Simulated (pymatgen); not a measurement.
# BaFe₂Se₃: X-ray and neutron lines compared

BaFe₂Se₃, orthorhombic, space group Cmcm (No. 63), with a = 9.134 Å, b = 12.070 Å and c = 5.464 Å (computed by DFT). The two patterns below are simulations from the same structure, for Cu Kα₁ radiation (1.5406 Å) and neutrons of 1.1545 Å (without magnetic scattering). The axis d doesn’t depend on the wavelength, so lines of the same planes stand at the same place.

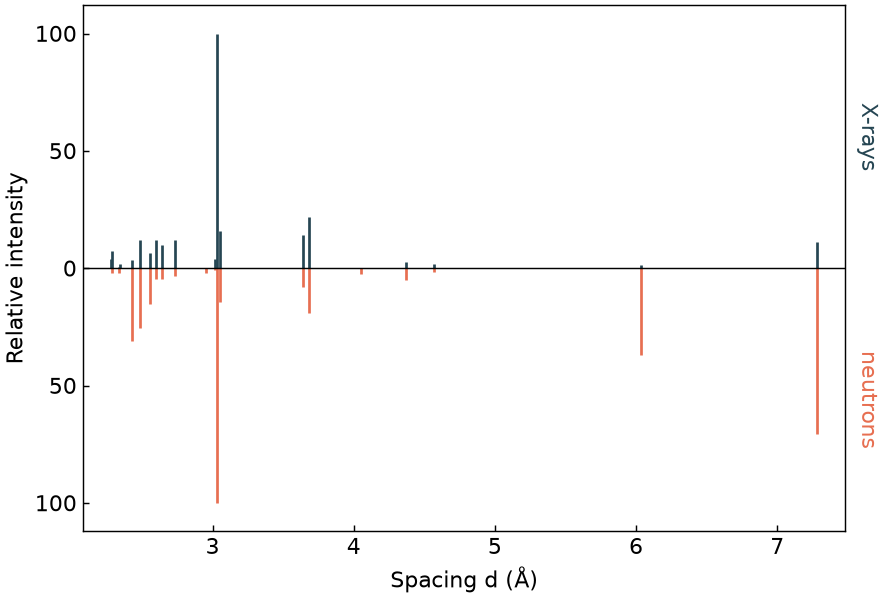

(221), at d = 3.030 Å, is the strongest line with both in the range shown. (110) goes from 11 % with X-rays to 70 % with neutrons. X-rays scatter from electrons, so Ba with 56 of them outweighs Fe with 26, and the atoms' scattering falls off towards small d. Neutrons scatter from nuclei, without such a fall-off, and with scattering lengths that have nothing to do with the number of electrons: 5.1 fm for Ba, 8.0 fm for Se and 9.4 fm for Fe. The X-ray pattern was computed with B factors of 1.1 to 1.5 Å², the neutron pattern with B factors of 0.3 to 0.4 Å². Both patterns are scaled to their strongest line in the range shown; lines under about 0.5 % are missing. The run says nothing on whether this crystal structure is the stable one.

Run times and hardware (pymatgen, BaFe2Se3), all on 1 thread of Arm Neoverse V1, shared host:

| run | wall time |
| --- | --- |
| X-ray powder pattern | 1.4 s |
| neutron powder pattern | 1.4 s |
